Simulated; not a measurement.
# Formation energy of O_i in AlBO₃

An O interstitial, placed in a void with 5 neighbours (O_i) in AlBO₃ (R3̄c), in a supercell of 80 atoms, by PBEsol. Formation energies are given with chemical potentials of the pure elements. For O this is the O-rich limit, where the defect costs the least; other conditions shift all charge states alike. Each straight piece belongs to one charge state, whose charge is the slope; dots mark the transition levels.

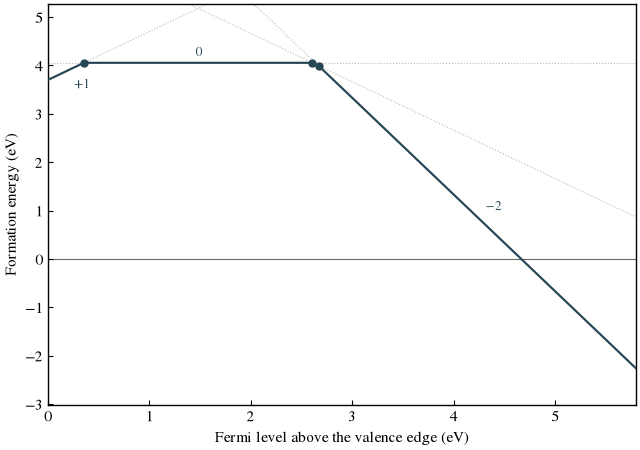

**Which charge state is the lowest with the Fermi level 2.3 eV above the valence edge, and what does the defect cost there?** 0, at 4.05 eV.

**Where is the level ε(−1/−2)?** 2.67 eV above the valence edge, which is 3.13 eV below the conduction edge.

**Does it act as a donor or an acceptor when the Fermi level is in the middle of the gap?** As an acceptor: it is negatively charged.

Where a line runs below zero the crystal would take up the defect until the Fermi level has moved. Charge states from +1 to −2 were run. Only this site was run; in some charge states another one may be lower. Charged states carry corrections for the periodic images and the potential's zero, of up to 0.70 eV. PBEsol gives a gap of 5.80 eV, probably less than the measured one, and it can misplace deep levels by an eV or more. The host's structure is taken as given; whether AlBO₃ has it at room conditions isn't tested.

Unless a measurement is named, the values are calculated.

Wall times in the study that this comes from, which may hold more runs than are used here, all on 4 threads of Arm Neoverse V2, shared host:

| run | level | formula | atoms | charge | k-mesh | cutoff | runs | wall time |
| --- | --- | --- | --- | --- | --- | --- | --- | --- |
| relaxation of atoms | PBEsol | Al16B16O49 | 81 | -2 to 0 | 1×1×1 | 420 eV | 2 | 97 to 99 s each |
| relaxation of atoms | PBEsol, spin-polarised | Al16B16O49 | 81 | -2 to +1 | 1×1×1 | 420 eV | 4 | 1.8 to 4.3 min each |
| relaxation of atoms and bands | PBEsol | AlBO3 | 10 | 0 | 2×2×2 | 420 eV | 1 | 2.5 s |
| SCF, from a saved state | PBEsol | Al16B16O49 | 81 | -2 to 0 | 2×2×2 | 420 eV | 6 | 39 to 53 s each |
| SCF and fields at the nuclei, from a saved state | PBEsol, spin-polarised | Al16B16O49 | 81 | -2 to +1 | 2×2×2 | 420 eV | 4 | 1.9 to 2 min each |
| SCF and bands | PBEsol | AlBO3 | 10 | 0 | 4×4×4 | 420 eV | 1 | 2.4 s |
| place-levels (post-processing) | PBEsol | Al16B16O49 | 81 | 0 | – | – | 1 | 0.61 s |

Each time is that of one step. Some steps read the files of earlier runs, which need not all be listed here.
